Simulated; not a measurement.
# AlP: crystal structure

AlP, cubic, space group F4̄3m (No. 216); a = 5.471 Å. This is the relaxed structure, by PBEsol.

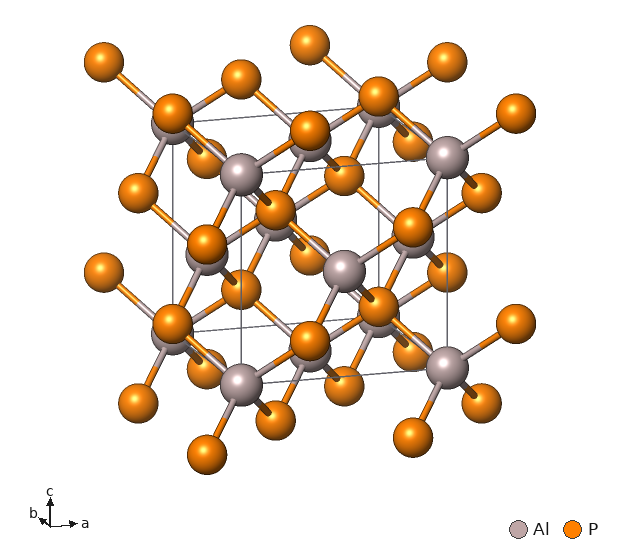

Thin lines mark the conventional cell. Atoms beyond the cell are drawn where they complete the neighbours of those inside.

Around each Al lie four P, at the corners of a regular tetrahedron, 2.37 Å away. The AlP₄ tetrahedra share corners with one another. Each P is bound to four Al. Taken together, the bonds run through the whole crystal in three dimensions.

With 4 formula units in a cell of 163.8 Å³ the density is 2.35 g/cm³.

The run (cell relaxation, PBEsol, AlP, 2 atoms, k-mesh 8×8×8, cutoff 420 eV) took 0.78 s on 4 threads of Intel Xeon 6975P-C (Granite Rapids), shared host.
